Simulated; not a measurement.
# VMoS4: one candidate of a structure search, part 2 of 3

Where does this trial cell of VMoS4 go when cell and atoms are let free?

DFT PBE, scalar-relativistic, plane waves, PAW. The steps go on from the part before.

## (3) A loose first relaxation

input.yaml reads:

```yaml
crystal:
  lattice:
    - [0.0, 3.97964749, 3.97964749]
    - [3.97964749, 0.0, 3.97964749]
    - [3.97964749, 3.97964749, 0.0]
  atoms:
    - { symbol: V, position: [0.75, 0.75, 0.75], spin: 2.0 }
    - { symbol: Mo, position: [0.0, 0.0, 0.0], spin: 1.0 }
    - { symbol: S, position: [0.87506473, 0.37497842, 0.37497842] }
    - { symbol: S, position: [0.37497842, 0.37497842, 0.37497842] }
    - { symbol: S, position: [0.37497842, 0.87506473, 0.37497842] }
    - { symbol: S, position: [0.37497842, 0.37497842, 0.87506473] }
basis:
  ecutwfc: 420
kpoints:
  mp_grid: { grid: [4, 4, 4] }
hamiltonian:
  xc: pbe
scf:
  occupations: { method: gaussian, width: 0.1 }
  lower_state_search: "off"
output:
  forces: true
  stress: true
  eigenvalues: true
  populations: true
magnetization:
  spin_polarized: true
relax:
  adjacent_minimum: "off"
  f_tol: 0.04
  max_steps: 70
  cell: { stress_tol: 0.4 }
```

Started as:

```sh
$ dft run input.yaml --threads 1 --pin off --max-ram 2560MiB --backend cpu --events-out ev --progress --plain --runs-dir out
```

Log:

```text
Warning: RAYON_NUM_THREADS=1 ignored (pool sized by the plan → 1); use --threads N
Engine: dft, x86_64-unknown-linux-gnu
Pseudopotentials: kind: paw
Pseudopotential: V, paw, valence charge 13, recommended cutoff 420 eV (normal), V.paw
Pseudopotential: Mo, paw, valence charge 14, recommended cutoff 420 eV (normal), Mo.paw
Pseudopotential: S, paw, valence charge 6, recommended cutoff 420 eV (normal), S.paw
Functional definition: PBE
  parameter kappa = 0.804
  parameter beta = 0.06672455060314922
  exchange = pbe_x(kappa = kappa, mu = beta*pi^2/3)
  correlation = pbe_c(beta = beta)
Crystal: 6 atoms, lattice volume = 126.056 Å³
Basis set: ecut = 420 eV, 2445 PW (Γ), exchange–correlation on 80×80×80 points (8 copies of the dense FFT grid, shifted against one another)
Bands: 33, of which v1, the nominal top of the filled ones, is band 26 counted from 1 (25 counted from 0)
Symmetry: 24 space group operations
Space group: F-43m (ITA 216), of the structure as read, at distance tolerance 5.0e-5 Å
Magnetic group: BNS 216.74 (UNI 1576), of the structure as read, at distance tolerance 5.0e-5 Å
k-points: 8 of 64 (time reversal used)
Non-local potential: V, projectors of the file, l = 0: 3, l = 1: 2, l = 2: 3, l = 3: 1
Non-local potential: Mo, projectors of the file, l = 0: 3, l = 1: 2, l = 2: 2, l = 3: 1
Non-local potential: S, projectors of the file, l = 0: 2, l = 1: 2, l = 2: 2
PAW form: soft (Blöchl's): semilocal exchange-correlation on the pseudo side does not see the compensation charge
PAW one-centre angular grid: V, 590 points (default); XC on 64 Gauss nodes
PAW one-centre angular grid: Mo, 590 points (default); XC on 64 Gauss nodes
PAW one-centre angular grid: S, 110 points (default); XC on 64 Gauss nodes
Initial density: superposition of atomic densities (chi_scale 0.1, normalization cell, long waves kept (reshape's long-wave potential 0.01 eV rms))
Starting moments: Σ|m| = 3 μB on 2 of 6 sites
Initial wavefunctions: pseudopotential atomic-orbital guess
Functional: x = pbe(κ = 0.804, μ = 0.2195149727645171), c = pbe(β = 0.06672455060314922)
SCF iter   1: F=—  HF=-11484.115802 eV  |F-HF|=—  |Δ(HF+E_count)|=         —  Δρ=2.18e-1 (↑1.56e-1 ↓2.18e-1)  dr2=3.28e2  dr2_m=2.32e0  M=1.045 μB ∫|m|=1.053 μB  β_m=0.30  ethr=3.10e-3  ⟨swp⟩=4.9  Hψ=1809  notcnv=0
preconditioner: auto → Kerker (q_TF=auto, 2.346 Å⁻¹)  [metal: Δε(μ)=0.023 eV  Ē_g=6.343 eV  σ=0.100 eV  W_gap=0.13  n_scr=26 (ndim 8)  ℏωp=19.6 eV  f_vac=0.000  D(μ)=9.32/eV (n_scr^D=112)]
spin=Collinear: Kerker preconditioning applied to the charge; magnetization (m = ρ↑ − ρ↓) channel mixes plain (no charge-response kernel on spin).
SCF iter   2: F=—  HF=-11487.305887 eV  |F-HF|=—  |Δ(HF+E_count)|=    3.19e0  Δρ=1.62e-1 (↑1.62e-1 ↓8.71e-2)  dr2=1.25e2  dr2_m=1.91e0  M=1.277 μB ∫|m|=1.296 μB  β_m=0.30  ethr=3.10e-3  ⟨swp⟩=4.2  Hψ=1604  notcnv=0  defer=32
SCF iter   3: F=—  HF=-11473.191005 eV  |F-HF|=—  |Δ(HF+E_count)|=    1.41e1  Δρ=1.15e-1 (↑1.15e-1 ↓6.38e-2)  dr2=6.51e1  dr2_m=8.63e-1  M=1.215 μB ∫|m|=1.241 μB  β_m=0.30  ethr=3.10e-3  ⟨swp⟩=4.1  Hψ=1258  notcnv=0  defer=25
SCF iter   4: F=—  HF=-11471.604740 eV  |F-HF|=—  |Δ(HF+E_count)|=    1.59e0  Δρ=1.03e-1 (↑1.03e-1 ↓6.57e-2)  dr2=5.76e1  dr2_m=4.41e-1  M=1.264 μB ∫|m|=1.317 μB  β_m=0.30  ethr=3.10e-3  ⟨swp⟩=2.9  Hψ=682  notcnv=0  defer=25
SCF iter   5: F=—  HF=-11479.043286 eV  |F-HF|=—  |Δ(HF+E_count)|=    7.44e0  Δρ=1.95e-1 (↑1.78e-1 ↓1.95e-1)  dr2=3.14e2  dr2_m=1.99e-1  M=1.019 μB ∫|m|=1.019 μB  β_m=0.30  ethr=3.10e-3  ⟨swp⟩=4.3  Hψ=1880  notcnv=0  defer=17
SCF iter   6: F=—  HF=-11469.878007 eV  |F-HF|=—  |Δ(HF+E_count)|=    9.17e0  Δρ=9.21e-2 (↑9.21e-2 ↓7.89e-2)  dr2=7.98e1  dr2_m=1.11e-1  M=0.926 μB ∫|m|=0.929 μB  β_m=0.30  ethr=3.10e-3  ⟨swp⟩=3.9  Hψ=1338  notcnv=0  defer=25
SCF iter   7: F=—  HF=-11468.125001 eV  |F-HF|=—  |Δ(HF+E_count)|=    1.75e0  Δρ=9.89e-2 (↑9.89e-2 ↓7.96e-2)  dr2=8.24e1  dr2_m=1.17e-1  M=1.123 μB ∫|m|=1.127 μB  β_m=0.30  ethr=3.10e-3  ⟨swp⟩=3.1  Hψ=1196  notcnv=0  defer=20
SCF iter   8: F=—  HF=-11467.064156 eV  |F-HF|=—  |Δ(HF+E_count)|=    1.06e0  Δρ=4.78e-2 (↑4.78e-2 ↓1.94e-2)  dr2=1.20e1  dr2_m=3.06e-1  M=1.907 μB ∫|m|=1.950 μB  β_m=1.00  ethr=3.10e-3  ⟨swp⟩=2.8  Hψ=974  notcnv=0  defer=16
SCF iter   9: F=—  HF=-11468.615356 eV  |F-HF|=—  |Δ(HF+E_count)|=    1.55e0  Δρ=1.16e-1 (↑1.16e-1 ↓8.03e-2)  dr2=9.23e1  dr2_m=3.82e-1  M=2.072 μB ∫|m|=2.248 μB  β_m=0.30  ethr=3.10e-3  ⟨swp⟩=2.6  Hψ=837  notcnv=0  defer=8
SCF iter  10: F=—  HF=-11467.557132 eV  |F-HF|=—  |Δ(HF+E_count)|=    1.06e0  Δρ=7.00e-2 (↑7.00e-2 ↓3.94e-2)  dr2=2.91e1  dr2_m=3.01e-1  M=1.421 μB ∫|m|=1.521 μB  β_m=0.30  ethr=3.10e-3  ⟨swp⟩=3.2  Hψ=1353  notcnv=0  defer=15
SCF iter  11: F=—  HF=-11466.728388 eV  |F-HF|=—  |Δ(HF+E_count)|=   8.29e-1  Δρ=2.96e-2 (↑2.96e-2 ↓1.43e-2)  dr2=1.33e0  dr2_m=4.89e-1  M=2.757 μB ∫|m|=2.881 μB  β_m=1.00  ethr=3.10e-3  ⟨swp⟩=2.7  Hψ=1045  notcnv=0  defer=12
SCF iter  12: F=—  HF=-11466.909934 eV  |F-HF|=—  |Δ(HF+E_count)|=   1.82e-1  Δρ=3.86e-2 (↑3.86e-2 ↓9.38e-3)  dr2=2.66e0  dr2_m=5.83e-1  M=3.721 μB ∫|m|=4.015 μB  β_m=1.00  ethr=2.60e-3  ⟨swp⟩=2.0  Hψ=717  notcnv=0  defer=12
SCF iter  13: F=—  HF=-11466.972969 eV  |F-HF|=—  |Δ(HF+E_count)|=   6.30e-2  Δρ=1.96e-2 (↑1.96e-2 ↓6.62e-3)  dr2=6.76e-1  dr2_m=1.46e-1  M=4.347 μB ∫|m|=4.731 μB  β_m=1.00  ethr=2.60e-3  ⟨swp⟩=2.2  Hψ=779  notcnv=0  defer=14
SCF iter  14: F=—  HF=-11467.131109 eV  |F-HF|=—  |Δ(HF+E_count)|=   1.58e-1  Δρ=1.92e-2 (↑1.92e-2 ↓8.50e-3)  dr2=1.11e0  dr2_m=1.16e-1  M=5.031 μB ∫|m|=5.470 μB  β_m=1.00  ethr=1.33e-3  ⟨swp⟩=2.0  Hψ=611  notcnv=0  defer=18
SCF iter  15: F=—  HF=-11467.233678 eV  |F-HF|=—  |Δ(HF+E_count)|=   1.03e-1  Δρ=9.81e-3 (↑9.81e-3 ↓7.46e-3)  dr2=1.66e-2  dr2_m=8.37e-2  M=5.307 μB ∫|m|=5.788 μB  β_m=0.30  ethr=1.33e-3  ⟨swp⟩=2.4  Hψ=682  notcnv=0  defer=16
Mixer restart at iter 15: flushing history
spin-set hold released at iteration 15 (site moments' squared step at or under half its running peak, from the soft ceiling on): the magnetisation degrees of freedom join the quasi-Newton model from the next iteration; the mixer history was flushed
SCF iter  16: F=—  HF=-11467.349327 eV  |F-HF|=—  |Δ(HF+E_count)|=   1.16e-1  Δρ=9.10e-3 (↑8.26e-3 ↓9.10e-3)  dr2=2.42e-1  dr2_m=5.98e-2  M=5.628 μB ∫|m|=6.164 μB  β_m=0.30  ethr=3.26e-5  ⟨swp⟩=2.1  Hψ=822  notcnv=0  defer=18
SCF iter  17: F=—  HF=-11467.404379 eV  |F-HF|=—  |Δ(HF+E_count)|=   5.51e-2  Δρ=1.69e-2 (↑1.69e-2 ↓6.34e-3)  dr2=3.61e-1  dr2_m=1.41e-1  M=5.544 μB ∫|m|=6.046 μB  β_m=0.05  ethr=3.26e-5  ⟨swp⟩=2.2  Hψ=1007  notcnv=0  defer=18
SCF iter  18: F=—  HF=-11467.444875 eV  |F-HF|=—  |Δ(HF+E_count)|=   4.05e-2  Δρ=8.94e-3 (↑8.94e-3 ↓8.10e-3)  dr2=7.70e-3  dr2_m=8.14e-2  M=5.815 μB ∫|m|=6.374 μB  β_m=0.43  ethr=3.26e-5  ⟨swp⟩=1.9  Hψ=622  notcnv=0  defer=18
SCF iter  19: F=—  HF=-11467.565303 eV  |F-HF|=—  |Δ(HF+E_count)|=   1.20e-1  Δρ=1.11e-2 (↑9.93e-3 ↓1.11e-2)  dr2=5.49e-2  dr2_m=1.20e-1  M=6.458 μB ∫|m|=7.057 μB  β_m=0.84  ethr=1.51e-5  ⟨swp⟩=2.1  Hψ=960  notcnv=0  defer=18
SCF iter  20: F=—  HF=-11467.663150 eV  |F-HF|=—  |Δ(HF+E_count)|=   9.78e-2  Δρ=1.35e-2 (↑1.09e-2 ↓1.35e-2)  dr2=2.35e-1  dr2_m=1.48e-1  M=7.019 μB ∫|m|=7.606 μB  β_m=0.92  ethr=1.51e-5  ⟨swp⟩=2.1  Hψ=844  notcnv=0  defer=22
SCF iter  21: F=—  HF=-11467.718258 eV  |F-HF|=—  |Δ(HF+E_count)|=   5.51e-2  Δρ=1.50e-2 (↑1.50e-2 ↓1.18e-2)  dr2=2.43e-1  dr2_m=1.72e-1  M=7.240 μB ∫|m|=7.905 μB  β_m=0.96  ethr=1.51e-5  ⟨swp⟩=2.1  Hψ=838  notcnv=0  defer=22
SCF iter  22: F=—  HF=-11467.786122 eV  |F-HF|=—  |Δ(HF+E_count)|=   6.79e-2  Δρ=1.04e-2 (↑9.07e-3 ↓1.04e-2)  dr2=1.43e-1  dr2_m=9.23e-2  M=7.318 μB ∫|m|=7.987 μB  β_m=0.22  ethr=1.51e-5  ⟨swp⟩=2.0  Hψ=944  notcnv=0  defer=22
SCF iter  23: F=—  HF=-11467.838258 eV  |F-HF|=—  |Δ(HF+E_count)|=   5.21e-2  Δρ=8.12e-3 (↑5.84e-3 ↓8.12e-3)  dr2=8.26e-2  dr2_m=4.87e-2  M=7.347 μB ∫|m|=8.071 μB  β_m=0.25  ethr=1.51e-5  ⟨swp⟩=2.2  Hψ=896  notcnv=0  defer=22
SCF iter  24: F=—  HF=-11467.896499 eV  |F-HF|=—  |Δ(HF+E_count)|=   5.82e-2  Δρ=4.35e-3 (↑2.23e-3 ↓4.35e-3)  dr2=4.24e-2  dr2_m=1.01e-2  M=7.427 μB ∫|m|=8.256 μB  β_m=0.85  ethr=1.51e-5  ⟨swp⟩=2.1  Hψ=987  notcnv=0  defer=26
SCF iter  25: F=—  HF=-11467.870976 eV  |F-HF|=—  |Δ(HF+E_count)|=   2.55e-2  Δρ=7.74e-3 (↑7.74e-3 ↓6.73e-3)  dr2=1.10e-1  dr2_m=4.74e-2  M=7.365 μB ∫|m|=8.253 μB  β_m=0.78  ethr=1.51e-5  ⟨swp⟩=2.1  Hψ=824  notcnv=0  defer=26  recentre
SCF iter  26: F=—  HF=-11467.886936 eV  |F-HF|=—  |Δ(HF+E_count)|=   1.60e-2  Δρ=6.11e-3 (↑6.11e-3 ↓5.80e-3)  dr2=6.64e-2  dr2_m=3.32e-2  M=7.387 μB ∫|m|=8.313 μB  β_m=0.47  ethr=1.51e-5  ⟨swp⟩=2.1  Hψ=680  notcnv=0  defer=26
SCF iter  27: F=—  HF=-11467.918844 eV  |F-HF|=—  |Δ(HF+E_count)|=   3.19e-2  Δρ=1.94e-3 (↑1.75e-3 ↓1.94e-3)  dr2=1.12e-2  dr2_m=2.94e-3  M=7.460 μB ∫|m|=8.461 μB  β_m=0.66  ethr=1.51e-5  ⟨swp⟩=2.1  Hψ=943  notcnv=0  defer=26
SCF iter  28: F=—  HF=-11467.921140 eV  |F-HF|=—  |Δ(HF+E_count)|=   2.30e-3  Δρ=1.06e-3 (↑1.06e-3 ↓9.79e-4)  dr2=1.76e-4  dr2_m=1.15e-3  M=7.476 μB ∫|m|=8.553 μB  β_m=0.83  ethr=1.51e-5  ⟨swp⟩=2.2  Hψ=945  notcnv=0  defer=26
SCF iter  29: F=—  HF=-11467.922283 eV  |F-HF|=—  |Δ(HF+E_count)|=   1.14e-3  Δρ=4.48e-4 (↑4.48e-4 ↓1.84e-4)  dr2=3.69e-4  dr2_m=8.59e-5  M=7.470 μB ∫|m|=8.517 μB  β_m=0.89  ethr=3.44e-7  ⟨swp⟩=2.2  Hψ=907  notcnv=0  defer=26
SCF iter  30: F=—  HF=-11467.922327 eV  |F-HF|=—  |Δ(HF+E_count)|=   4.43e-5  Δρ=1.54e-4 (↑1.54e-4 ↓2.14e-5)  dr2=4.96e-5  dr2_m=7.48e-6  M=7.471 μB ∫|m|=8.533 μB  β_m=0.86  ethr=3.44e-7  ⟨swp⟩=2.4  Hψ=749  notcnv=0  defer=26
SCF iter  31: F=—  HF=-11467.922331 eV  |F-HF|=—  |Δ(HF+E_count)|=   3.20e-6  Δρ=5.37e-5 (↑5.37e-5 ↓1.40e-5)  dr2=6.37e-6  dr2_m=9.61e-7  M=7.471 μB ∫|m|=8.532 μB  β_m=0.93  ethr=9.72e-8  ⟨swp⟩=1.1  Hψ=523  notcnv=0  defer=31
SCF iter  32: F=—  HF=-11467.922331 eV  |F-HF|=—  |Δ(HF+E_count)|=   6.78e-7  Δρ=1.12e-5 (↑1.12e-5 ↓6.81e-6)  dr2=3.92e-7  dr2_m=3.65e-8  M=7.471 μB ∫|m|=8.531 μB  β_m=0.95  ethr=1.25e-8  ⟨swp⟩=1.6  Hψ=555  notcnv=0  defer=31
SCF iter  33: F=—  HF=-11467.922331 eV  |F-HF|=—  |Δ(HF+E_count)|=   1.32e-7  Δρ=1.51e-5 (↑1.51e-5 ↓2.28e-6)  dr2=5.31e-7  dr2_m=6.43e-8  M=7.471 μB ∫|m|=8.531 μB  β_m=0.95  ethr=7.69e-10  ⟨swp⟩=2.1  Hψ=776  notcnv=0  defer=31
SCF iter  34: F=-11467.922331 eV  HF=-11467.922331 eV  |F-HF|=8.54e-9  |Δ(HF+E_count)|=   5.28e-9  Δρ=2.50e-6 (↑2.50e-6 ↓1.06e-6)  dr2=1.19e-8  dr2_m=3.18e-9  M=7.471 μB ∫|m|=8.531 μB  ethr=1.96e-10  ⟨swp⟩=5.1  Hψ=1903  notcnv=0
SCF 1 converged in 34 iterations: F = -11467.922331 eV  dr2 = 1.19e-8
relax step   1: F+E_penalty+E_count = -11467.92233141 eV  Δ(F+E_penalty+E_count) = +0.000e0 eV  max|allowed force component| = 1.148e-2 eV/Å  Δτ_max = 0.0000 Å  P = -7.843 GPa  Ω = 126.056 Å³  (34 SCF iters, dr2 threshold 1.00e-7 eV, accepted)
[... 23 lines left out ...]
relax step   2: F+E_penalty+E_count = -11468.58179937 eV  Δ(F+E_penalty+E_count) = -6.595e-1 eV  max|allowed force component| = 6.083e-3 eV/Å  Δτ_max = 0.0017 Å  P = -6.305 GPa  Ω = 108.203 Å³  energy of the carried Pulay correction = +2.072e-3 eV  (15 SCF iters, dr2 threshold 6.00e-7 eV, accepted)
[... 25 lines left out ...]
relax step   3: F+E_penalty+E_count = -11469.34507214 eV  Δ(F+E_penalty+E_count) = -7.633e-1 eV  max|allowed force component| = 5.041e-2 eV/Å  Δτ_max = 0.0007 Å  P = +0.015 GPa  Ω = 92.389 Å³  energy of the carried Pulay correction = +4.192e-3 eV  (18 SCF iters, dr2 threshold 6.00e-7 eV, accepted)
[... 16 lines left out ...]
relax step   4: F+E_penalty+E_count = -11469.32151652 eV  Δ(F+E_penalty+E_count) = +2.356e-2 eV  max|allowed force component| = 2.980e-1 eV/Å  Δτ_max = 0.0302 Å  P = +0.284 GPa  Ω = 92.180 Å³  energy of the carried Pulay correction = +4.222e-3 eV  (10 SCF iters, dr2 threshold 1.59e-7 eV, rejected (line search))
[... 18 lines left out ...]
relax step   5: F+E_penalty+E_count = -11469.34575693 eV  Δ(F+E_penalty+E_count) = -6.848e-4 eV  max|allowed force component| = 7.855e-4 eV/Å  Δτ_max = 0.0044 Å  P = +0.013 GPa  Ω = 92.387 Å³  energy of the carried Pulay correction = +4.192e-3 eV  (12 SCF iters, accepted)
[... 15 lines left out ...]
relax step   6: F+E_penalty+E_count = -11469.34292079 eV  Δ(F+E_penalty+E_count) = +2.836e-3 eV  max|allowed force component| = 8.199e-4 eV/Å  Δτ_max = 0.0000 Å  P = +0.002 GPa  Ω = 92.387 Å³  stress off target by 2.04e-3 GPa  SCF on the basis re-selected at this cell (its energy is not comparable with the rows above)  (8 SCF iters)
basis re-selected at this cell: Δ(F+E_penalty+E_count) = +2.836e-3 eV, ΔP = -0.011 GPa vs the last step (what re-selecting the basis moved, of the pressure what is left beyond the Pulay correction that the steps carried, after the strain that the cell walked since its last selection, with what the two solves' SCF thresholds leave and, on support functions, any second-order correction that the steps lacked; it is no measure of the basis error at this ecutwfc). The dense FFT grid was sized anew with the basis: this SCF ran on 36×36×36 points, the steps before it on 40×40×40, so part of this shift can come from that change (see relax.cell in the input reference). This SCF's stress stands 2.04e-3 GPa from its target on what of the cell is left free (relax.cell.stress_tol is 4.00e-1 GPa) and its largest allowed force component is 8.20e-4 eV/Å (relax.f_tol is 4.00e-2 eV/Å): within both
SCF converged after 8 iterations
Magnetization: 1.0872 μB (26.0436 up, 24.9564 down)
Absolute magnetization: 3.9189 μB (∫|ρ↑−ρ↓|, with the PAW one-centre terms)
Spin contamination: 1.1500 ħ² per cell (⟨S²⟩ above its minimum at these occupations)
Per-site moments (μB) at R_I (Å): [(2.193201085941342, 1.2271023610154221), (-1.226932030443476, 1.227327414264128), (0.0066323798195659115, 1.045516638435986), (0.006632379819565927, 1.045516638435986), (0.006632379819565971, 1.045516638435986), (0.006632379819566007, 1.045516638435986)]
Free energy (F): -11469.342921 eV
Harris-Foulkes:  -11469.342921 eV  (|F-HF|=1.55e-9)
Internal energy: -11469.319492 eV  (E = F + TS)
E sigma→0 (E₀):  -11469.331206 eV
Entropy (-TS):   -0.023429 eV (-3.905 meV/atom)
Fermi energy:    13.324366 eV
--- Per-component energies (eV) ---
  E_band       = -222.328143
  E_kinetic    = 1199.762489
  E_local      = -2469.509256  (includes V_loc(G=0)·N_el)
  E_nonlocal   = 223.161105
  E_hartree    = 965.020244
  E_xc         = -698.644322
  E_vxc        = -739.520228  (∫ρ·V_xc dr)
  E_paw        = -6718.082036  (= ΣΔE_a)
  E_vpaw       = -366.264729  (= ΣTr[D̂ρ^β])
  E_aug_tail   = 0.000326  (compensation charges beyond the density's cutoff)
  E_ewald      = -3971.028041
  E_smearing   = -0.023429  (= −TS)
  E_closure    = 0.000000  (closes the sum)
  Σ components = -11469.342921   (vs F -11469.342921, Δ=0.00e0)
--- Forces (eV/Å), atoms counted from 1 ---
  atom   1  V      0.00000000    -0.00000000    -0.00000000
  atom   2  Mo    -0.00000000    -0.00000000     0.00000000
  atom   3  S     -0.00081986     0.00081986     0.00081986
  atom   4  S     -0.00081986    -0.00081986    -0.00081986
  atom   5  S      0.00081986    -0.00081986     0.00081986
  atom   6  S      0.00081986     0.00081986    -0.00081986
  max |Σ_I F_I| component: 2.79e-17 eV/Å
--- Stress (GPa, compression-positive) ---
        0.002044       0.000000       0.000000
        0.000000       0.002044      -0.000000
        0.000000      -0.000000       0.002044
  P = ⅓ Tr σ = 0.0020 GPa (0.020 kbar)
--- Band table (eV; the first three rows and the last of 16) ---
  k-point 0 ↑: bands = ["-51.9302", "-47.4635", "-25.7907", "-25.7907", "-25.7907", "-21.4921", "-21.4921", "-21.4921", "-4.6291", "0.8511", "0.8511", "0.8511", "3.2171", "5.8813", "5.8813", "5.8813", "7.1294", "7.1294", "11.3892", "12.3204", "12.3204", "12.3204", "13.4592", "13.4592", "14.3495", "14.3495", "14.3495", "14.4486", "14.4486", "14.4486", "15.0142", "15.0142", "15.6728"]
[... 3 lines left out ...]
--- Relaxed structure (5 steps of the walk, 4 accepted, 1 SCFs on fresh bases) ---
  F+E_penalty+E_count = -11469.34292079 eV   max|allowed force component| = 8.199e-4 eV/Å   (the final SCF, on the basis selected at the relaxed cell)
  cell:  # Å, volume = 92.3870 Å³
    - [-1.4929208388855382e-32, 3.5880645923183767, 3.5880645923183767]
    - [3.5880645923183767, 4.815267755627122e-33, 3.5880645923183767]
    - [3.5880645923183767, 3.5880645923183767, -1.816490990116115e-32]
  atoms:
    - { symbol: V, position: [0.75, 0.75, 0.75] }
    - { symbol: Mo, position: [1.1575039688641014e-17, 1.1575039688641014e-17, 1.1543255402777878e-17] }
    - { symbol: S, position: [0.8746217675852761, 0.37512607747157456, 0.37512607747157456] }
    - { symbol: S, position: [0.37512607747157456, 0.37512607747157456, 0.37512607747157456] }
    - { symbol: S, position: [0.37512607747157456, 0.8746217675852761, 0.37512607747157456] }
    - { symbol: S, position: [0.37512607747157456, 0.37512607747157456, 0.8746217675852761] }
--- Löwdin populations: 6 sites ---
  site symbol       q [e]    m [muB]
     0      V     12.3979     2.4809
     1     Mo     13.8875    -1.4272
     2      S      5.9936    -0.0000
     3      S      5.9936    -0.0000
     4      S      5.9936    -0.0000
     5      S      5.9936    -0.0000
  spilling = 0.014512 (of n_electrons = 51.000000)
```

Run time: 2.1 min. Hardware: 1 thread of Intel Xeon at 2.50GHz (Skylake/Cascade Lake), shared host; peak memory 0.44 GiB.

The steps of the relaxation:

```csv
step,energy from step 1 (eV/cell),largest force component (eV/Å),pressure (GPa),volume (Å³)
1,0.0000,0.0115,-7.84,126.06
2,-0.6595,0.0061,-6.30,108.20
3,-1.4227,0.0504,0.01,92.39
4,-1.3992,0.2980,0.28,92.18
5,-1.4234,0.0008,0.01,92.39
6,-1.4206,0.0008,0.00,92.39
```

Step 1 is the start. Step 6 repeats the geometry before it on a plane-wave basis chosen anew for that cell, so its energy need not be comparable with the rows above. Step 4 was tried and not accepted.

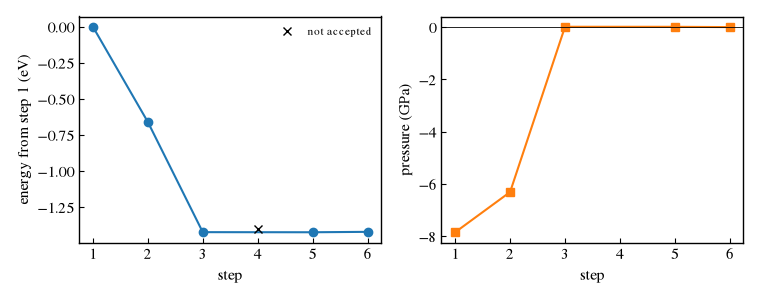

Energy and pressure along the relaxation.

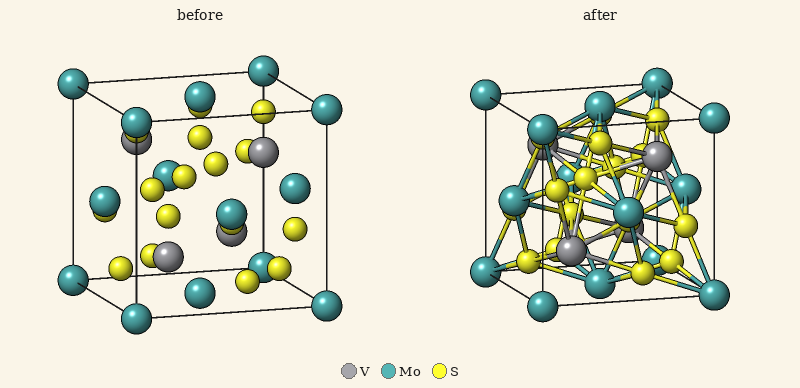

The structure before (left) and after (right) the relaxation, drawn at the same scale.

Lengths and angles in the start's conventional setting:

|  | before | after | change |
| --- | --- | --- | --- |
| a (Å) | 7.959 | 7.176 | -9.8 % |
| b (Å) | 7.959 | 7.176 | -9.8 % |
| c (Å) | 7.959 | 7.176 | -9.8 % |
| volume (Å³/atom) | 21.01 | 15.40 | -26.7 % |
| shortest distance (Å) | 2.814 | 2.535 | -9.9 % |
| space group (0.01 Å) | F-43m | F-43m | same |

Forces and stress were held to the start's 24 operations: a distortion of lower symmetry was not tested.

Per atom:

| atom | moment in the atom's sphere (μB) | Löwdin electrons |
| --- | --- | --- |
| V1 | 2.19 | 12.40 |
| Mo2 | -1.23 | 13.89 |
| S3 | 0.01 | 5.99 |
| S4 | 0.01 | 5.99 |
| S5 | 0.01 | 5.99 |
| S6 | 0.01 | 5.99 |

The Löwdin counts miss 0.74 of the 51 electrons, which the atomic orbitals do not span, so they are no charges.

(Continued in part 3 of 3.)
